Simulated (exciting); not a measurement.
```xyz
2
Lattice="2.7058 0.0000 0.0000 -1.3529 2.3433 0.0000 0.0000 0.0000 4.2819" Properties=species:S:1:pos:R:3 pbc="T T T"
Ru    1.3529    0.7811    3.2114
Ru    0.0000    1.5622    1.0705
```

Space group P6₃/mmc.

The calculation used Kohn-Sham DFT of a periodic cell, PBE, all-electron LAPW+lo, shipped species files (exciting sodium).

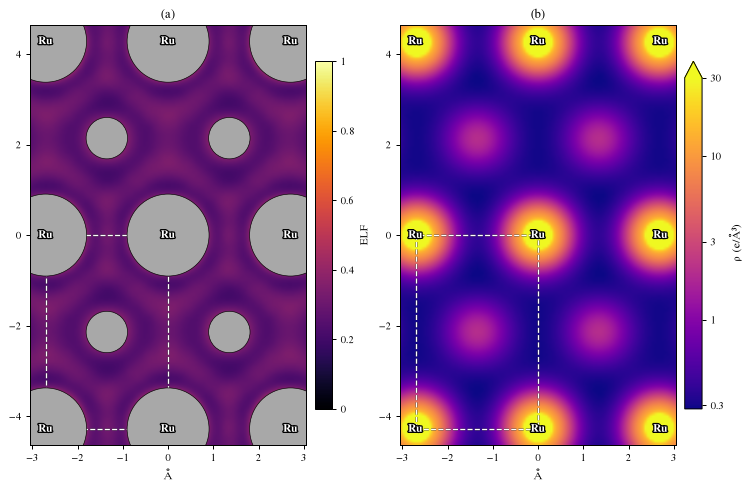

Ru. (a) ELF; (b) total electron density on the (010) plane of the conventional cell. Grey discs cover the atomic cores in the ELF map.

The calculation treats all electrons.

What do the fields say about this system?

The plane passes through Ru nuclei.
Atoms just off the plane (Ru, 0.8 Å away) can leave unmarked features too.
Ru–Ru (2.71 Å): the density is about 0.39 e/Å³ at the midpoint; the ELF is about 0.30 at the midpoint; no localised pair shows between them.
Between the atoms the lowest density in this plane is 0.29 e/Å³.

Timing: the PBE single point behind this (2 atoms in its input) took 2 min on one thread of Arm Neoverse V2. The command was `OMP_NUM_THREADS=1 exciting_smp`. The host was shared with other jobs.
